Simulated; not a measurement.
# Relaxation around Ta on the Li site in LiTaF₆

Ta on the Li site in LiTaF₆, a crystal with space group R3̄: charge state +2, in a supercell of 64 atoms whose total spin moment was set to 2 μB. The atoms were relaxed with PBEsol.

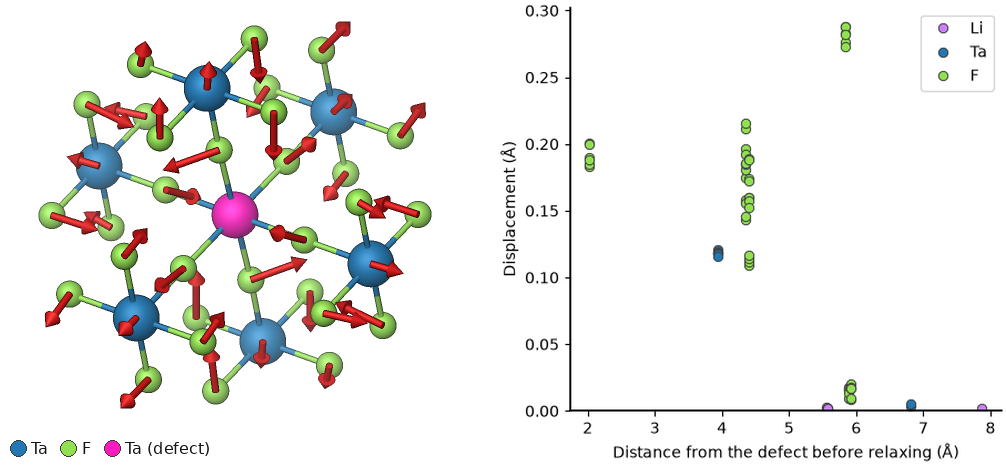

Left: the surroundings of the defect before relaxing, with arrows 7 times as long as the displacements. Right: how far each other atom moves.

The nearest neighbours of the Ta atom are six F. Their distance from it stays at 2.03 Å. Most of their motion is sideways. The largest displacement of another atom is 0.29 Å; beyond 5.6 Å, half the shortest distance between a defect and its periodic image, no atom moves by more than 0.29 Å.

Measured cost: 7.5 min on 4 threads of Arm Neoverse V2, shared host (relaxation of atoms, PBEsol, spin-polarised, Li7Ta9F48, 64 atoms, charge +2, k-mesh 1×1×1, cutoff 420 eV).
